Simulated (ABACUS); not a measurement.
**Band-structure run, with input and output: Cr (part 1 of 3)**

System: Cr (1 atom in the cell).
Method: Kohn-Sham DFT of a periodic cell, r2SCAN, SG15 ONCV 1.2 PBE, spin-polarised (ABACUS 3.10.1).

The structure derives from a Materials Project entry.

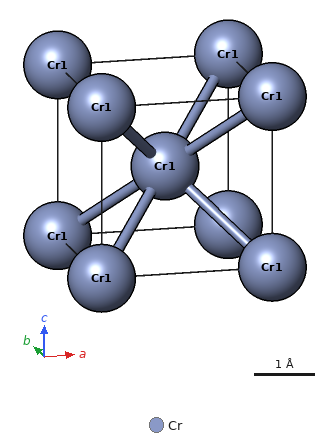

**Figure 1.** The input geometry (ball-and-stick view of the cell 2 times as large as that of the calculation, set on its symmetry axes, seen slightly off an axis; atoms are numbered from 1 in the order of the input). Near neighbours in the crystal (not all of them lie inside the picture): Cr has 8 Cr at 2.57 Å.

### The input
```
INPUT_PARAMETERS
suffix              Cr
calculation         scf
basis_type          lcao
pseudo_dir          ./
orbital_dir         ./
symmetry            1
dft_functional      MGGA_X_R2SCAN+MGGA_C_R2SCAN
ecutwfc             100
pseudo_rcut         10
nspin               2
nbands              19
ks_solver           genelpa
smearing_method     fd
smearing_sigma      0.00367493
scf_thr             1e-07
scf_nmax            100
mixing_type         broyden
mixing_beta         0.4
cal_force           1
cal_stress          1
mixing_tau          1
out_mul             1
out_chg             1
```

### File STRU
```
ATOMIC_SPECIES
Cr 51.9961 Cr_ONCV_PBE-1.2.upf

NUMERICAL_ORBITAL
Cr_confined-atom_7au_3s2p2d1f.orb

LATTICE_CONSTANT
1.8897261246

LATTICE_VECTORS
-1.4844496776 1.4844496776 1.4844496776
1.4844496776 -1.4844496776 1.4844496776
1.4844496776 1.4844496776 -1.4844496776

ATOMIC_POSITIONS
Direct

Cr
0.0
1
0.0000000000 0.0000000000 0.0000000000 1 1 1 mag 3
```

### File KPT
```
K_POINTS
0
Gamma
9 9 9 0 0 0
```

Hardware: 4 threads of Intel Xeon (Sapphire Rapids), 16 GiB of memory available, shared host.

Launch command:
```bash
OMP_NUM_THREADS=1 mpirun -np 4 abacus > log
```

### What the program printed
```
ABACUS v3.10.1

               Atomic-orbital Based Ab-initio Computation at UStc

 ------------------------------------------------------------------------------------

 READING GENERAL INFORMATION
                           global_out_dir = OUT.Cr/
                           global_in_card = INPUT
                               pseudo_dir = ./
                              orbital_dir = ./
                                    DSIZE = 4
                                    GSIZE = 1

 READING UNITCELL INFORMATION
                                    ntype = 1
                  lattice constant (Bohr) = 1.88973
              lattice constant (Angstrom) = 1

 READING ATOM TYPE 1
                               atom label = Cr
                      L=0, number of zeta = 3
                      L=1, number of zeta = 2
                      L=2, number of zeta = 2
                      L=3, number of zeta = 1
             number of atom for this type = 1
               magnetization of element 1 = 3

                        TOTAL ATOM NUMBER = 1
DIRECT COORDINATES
    atom                   x                   y                   z     mag                  vx                  vy                  vz
taud_Cr1            0.0000000000        0.0000000000        0.0000000000  3.0000        0.0000000000        0.0000000000        0.0000000000

                          Volume (Bohr^3) = 88.2984
                             Volume (A^3) = 13.0845

 Lattice vectors: (Cartesian coordinate: in unit of a_0)
             -1.48445            +1.48445            +1.48445
             +1.48445            -1.48445            +1.48445
             +1.48445            +1.48445            -1.48445
 Reciprocal vectors: (Cartesian coordinate: in unit of 2 pi/a_0)
                   +0           +0.336825           +0.336825
            +0.336825                  +0           +0.336825
            +0.336825           +0.336825                  +0
 The esolver type has been set to : ksdft_lcao

                PAO radial cut off (Bohr) = 10

 Read in pseudopotential file is Cr_ONCV_PBE-1.2.upf
                     pseudopotential type = NC
          exchange-correlation functional = PBE
                 nonlocal core correction = 0
                        valence electrons = 14
                                     lmax = 2
                           number of zeta = 0
                     number of projectors = 6
                           L of projector = 0
                           L of projector = 0
                           L of projector = 1
                           L of projector = 1
                           L of projector = 2
                           L of projector = 2
 XC functional updated to : MGGA_X_R2SCAN+MGGA_C_R2SCAN
          exchange-correlation functional = MGGA_X_R2SCAN+MGGA_C_R2SCAN
     initial pseudo atomic orbital number = 0
 The readin total magnetization is 3

 SETUP THE ELECTRONS NUMBER
            electron number of element Cr = 14
      total electron number of element Cr = 14
            AUTOSET number of electrons:  = 14
                           occupied bands = 7
                                   NLOCAL = 26
                                   NBANDS = 19
                                   NBANDS = 19
                                   NLOCAL = 26

%%%%%%%%%%%%%%%%%%%%%%%%%%%%%%%%%%%%%%%%%%%%%%%%%%%%%%%%%%%%%%%%%%%%%%%%%%%%%%%%%%%%%%%%%%%%%%%%%%%%%%%%%%
 Warning: the number of valence electrons in pseudopotential > 6 for Cr: [Ar] 3d5 4s1
 Pseudopotentials with additional electrons can yield (more) accurate outcomes, but may be less efficient.
 If you're confident that your chosen pseudopotential is appropriate, you can safely ignore this warning.
%%%%%%%%%%%%%%%%%%%%%%%%%%%%%%%%%%%%%%%%%%%%%%%%%%%%%%%%%%%%%%%%%%%%%%%%%%%%%%%%%%%%%%%%%%%%%%%%%%%%%%%%%%

 SETUP THE PLANE WAVE BASIS
 energy cutoff for charge/potential (unit:Ry) = 400
            fft grid for charge/potential = [ 32, 32, 32 ]
                        fft grid division = [ 4, 4, 4 ]
        big fft grid for charge/potential = [ 8, 8, 8 ]
                                     nbxx = 128
                                     nrxx = 8192

 SETUP PLANE WAVES FOR CHARGE/POTENTIAL
                    number of plane waves = 11993
                         number of sticks = 709

 PARALLEL PW FOR CHARGE/POTENTIAL
     PROC   COLUMNS(POT)             PW
        1            178           3001
        2            177           2997
        3            177           2997
        4            177           2998
 --------------- sum -------------------
        4            709          11993
                            number of |g| = 147
                                  max |g| = 36.0775
                                  min |g| = 0

----------- Double Check Mixing Parameters Begin ------------
mixing_type: broyden
mixing_beta: 0.4
mixing_gg0: 1
mixing_gg0_min: 0.1
mixing_beta_mag: 1.6
mixing_gg0_mag: 0
mixing_ndim: 8
----------- Double Check Mixing Parameters End ------------

 LATTICE VECTORS: (CARTESIAN COORDINATE: IN UNIT OF A0)
             -1.48445            +1.48445            +1.48445
             +1.48445            -1.48445            +1.48445
             +1.48445            +1.48445            -1.48445
                       right hand lattice = 1
                                   NORM_A = 2.57114
                                   NORM_B = 2.57114
                                   NORM_C = 2.57114
                           ALPHA (DEGREE) = 109.471
                           BETA  (DEGREE) = 109.471
                           GAMMA (DEGREE) = 109.471

 The lattice vectors have been changed (STRU_SIMPLE.cif)

(for optimal symmetric configuration:)
                             BRAVAIS TYPE = 2
                     BRAVAIS LATTICE NAME = 02. Cubic I (body-centered)
                                    ibrav = 2
                                    IBRAV = 2
                                  BRAVAIS = BODY CENTERED CUBIC
                       LATTICE CONSTANT A = 2.9689
Original cell was already a primitive cell.
                        ROTATION MATRICES = 48
              PURE POINT GROUP OPERATIONS = 48
                   SPACE GROUP OPERATIONS = 48
                              POINT GROUP = O_h
               POINT GROUP IN SPACE GROUP = O_h

 SETUP K-POINTS
                                    nspin = 2
                   Input type of k points = Monkhorst-Pack(Gamma)
                                   nkstot = 729
                       right hand lattice = 1
(for reciprocal lattice: )
                             BRAVAIS TYPE = 3
                     BRAVAIS LATTICE NAME = 03. Cubic F (face-centered)
                                    ibrav = 3
                       right hand lattice = 1
(for k-lattice: )
                             BRAVAIS TYPE = 3
                     BRAVAIS LATTICE NAME = 03. Cubic F (face-centered)
                                    ibrav = 3
                       right hand lattice = 1
                        ROTATION MATRICES = 48
                               nkstot_ibz = 35
K-POINTS REDUCTION ACCORDING TO SYMMETRY
     IBZ    DIRECT_X    DIRECT_Y    DIRECT_Z  WEIGHT  ibz2bz
       1  0.00000000  0.00000000  0.00000000  0.0014       0
       2 -0.11111111  0.11111111  0.00000000  0.0165       1
       3 -0.22222222  0.22222222  0.00000000  0.0165       2
       4 -0.33333333  0.33333333  0.00000000  0.0165       3
       5 -0.44444444  0.44444444  0.00000000  0.0165       4
       6 -0.22222222  0.11111111  0.11111111  0.0329      10
       7 -0.11111111 -0.22222222  0.33333333  0.0658      11
       8 -0.44444444  0.33333333  0.11111111  0.0658      12
       9  0.44444444  0.44444444  0.11111111  0.0329      13
      10 -0.22222222 -0.22222222  0.44444444  0.0329      20
      11  0.44444444  0.33333333  0.22222222  0.0658      21
      12  0.33333333  0.33333333  0.33333333  0.0110      30
      13 -0.11111111 -0.11111111  0.33333333  0.0110      91
      14 -0.11111111 -0.22222222  0.44444444  0.0329      92
      15  0.44444444  0.33333333  0.11111111  0.0329      93
      16 -0.11111111  0.11111111  0.11111111  0.0082      98
      17  0.44444444  0.22222222  0.22222222  0.0329     101
      18  0.33333333  0.33333333  0.22222222  0.0329     102
      19 -0.22222222  0.22222222  0.11111111  0.0329     106
      20 -0.33333333  0.33333333  0.11111111  0.0329     114
      21 -0.33333333  0.22222222  0.22222222  0.0329     115
      22 -0.44444444  0.44444444  0.11111111  0.0329     122
      23 -0.44444444  0.33333333  0.22222222  0.0658     123
      24  0.44444444  0.44444444  0.22222222  0.0329     131
      25  0.44444444  0.33333333  0.33333333  0.0329     132
      26  0.22222222  0.22222222  0.33333333  0.0110     182
      27 -0.22222222  0.22222222  0.22222222  0.0082     187
      28 -0.33333333  0.33333333  0.22222222  0.0329     195
      29 -0.44444444  0.44444444  0.22222222  0.0329     203
      30 -0.44444444  0.33333333  0.33333333  0.0329     204
[... 5 further k points ...]

                               nkstot now = 35
[... K-POINTS DIRECT COORDINATES: 35 rows ...]

           k-point number in this process = 35
       minimum distributed K point number = 35
[... stars of the k points ...]
                             nks(nspin=2) = 70
                          nkstot(nspin=2) = 70

[... K-POINTS CARTESIAN COORDINATES: 70 rows ...]

[... K-POINTS DIRECT COORDINATES: 70 rows ...]

 SETUP PLANE WAVES FOR WAVE FUNCTIONS
     energy cutoff for wavefunc (unit:Ry) = 100
              fft grid for wave functions = [ 32, 32, 32 ]
                    number of plane waves = 2347
                         number of sticks = 241

 PARALLEL PW FOR WAVE FUNCTIONS
     PROC   COLUMNS(POT)             PW
        1             60            587
        2             60            587
        3             61            587
        4             60            586
 --------------- sum -------------------
        4            241           2347

 SET NONLOCAL PSEUDOPOTENTIAL PROJECTORS
 max number of nonlocal projetors among all species is 6

 -------------------------------------------
 SELF-CONSISTENT
 -------------------------------------------

 SETUP SEARCHING RADIUS FOR PROGRAM TO SEARCH ADJACENT ATOMS
                  longest orb rcut (Bohr) = 7
   longest nonlocal projector rcut (Bohr) = 2.42
                     search radius (Bohr) = 18.8
              searching radius is (Bohr)) = 18.8
         searching radius unit is (Bohr)) = 1.89
                         PeriodicBoundary = 1
                        Radius(unit:lat0) = 9.97
                                   glayer = [ 6, 6, 6 ]
                             glayer_minus = [ 5, 5, 5 ]

Find the coordinate range of the input atom(unit:lat0).
                                  min_tau = [ -22.3, -22.3, -22.3 ]
                                  max_tau = [ 22.3, 22.3, 22.3 ]
                                BoxNumber = [ 11, 11, 11 ]

 SETUP EXTENDED REAL SPACE GRID FOR GRID INTEGRATION
                          real space grid = [ 32, 32, 32 ]
                 big cell numbers in grid = [ 8, 8, 8 ]
             meshcell numbers in big cell = [ 4, 4, 4 ]
                        extended fft grid = [ 15, 15, 15 ]
                dimension of extened grid = [ 39, 39, 39 ]
                            UnitCellTotal = 125
              Atom number in sub-FFT-grid = 1
    Local orbitals number in sub-FFT-grid = 26
                                ParaV.nnr = 51883
                                 init_chg = atomic

 LCAO ALGORITHM --------------- ION=   1  ELEC=   1--------------------------------
          total magnetism (Bohr mag/cell) = 1.81368
       absolute magnetism (Bohr mag/cell) = 1.81368
                        nelec for spin up = 7.90684
                      nelec for spin down = 6.09316

 Density error is 0.09617985719
----------------------------------------------------------
     Energy           Rydberg                 eV
----------------------------------------------------------
 E_KohnSham     -167.4063326689      -2277.6800055806
 E_Harris       -169.5321760195      -2306.6035882035
 E_Fermi        1.3431298122         18.2742185998
----------------------------------------------------------

 LCAO ALGORITHM --------------- ION=   1  ELEC=   2--------------------------------
          total magnetism (Bohr mag/cell) = 0.854629
       absolute magnetism (Bohr mag/cell) = 0.966552
                        nelec for spin up = 7.42731
                      nelec for spin down = 6.57269

 Density error is 0.0557064236506
----------------------------------------------------------
     Energy           Rydberg                 eV
```
